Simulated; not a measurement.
# Magnetic order in a calculation of EuAgBi

EuAgBi, hexagonal, space group P6₃/mmc (No. 194). Collinear spins, LDA+U. Red arrows stand for moments up, blue ones for moments down; the arrows' direction in space is only a way to draw them. Other atoms are drawn small. Thin lines mark a cell that repeats in the calculation.

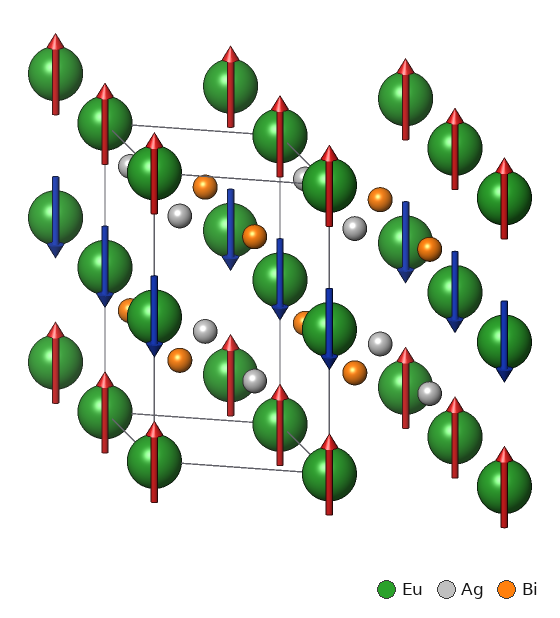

The Eu atoms carry 6.97 μB each, as the program attributes them to the atoms. Counted once each, as many moments point up as down, so the order is antiferromagnetic; the picture shows some atoms more than once. Seen from any one Eu atom, both Eu at 4.07 Å are antiparallel; all six Eu at 4.88 Å are parallel; all twelve Eu at 6.35 Å are antiparallel. One run doesn't tell whether another order has a lower energy.

Cost of the run (SCF, LDA+U, spin-polarised, EuAgBi, 6 atoms, k-mesh 10×10×6, cutoff 420 eV): 45 s of wall time on 4 threads of Arm Neoverse V1, shared host.
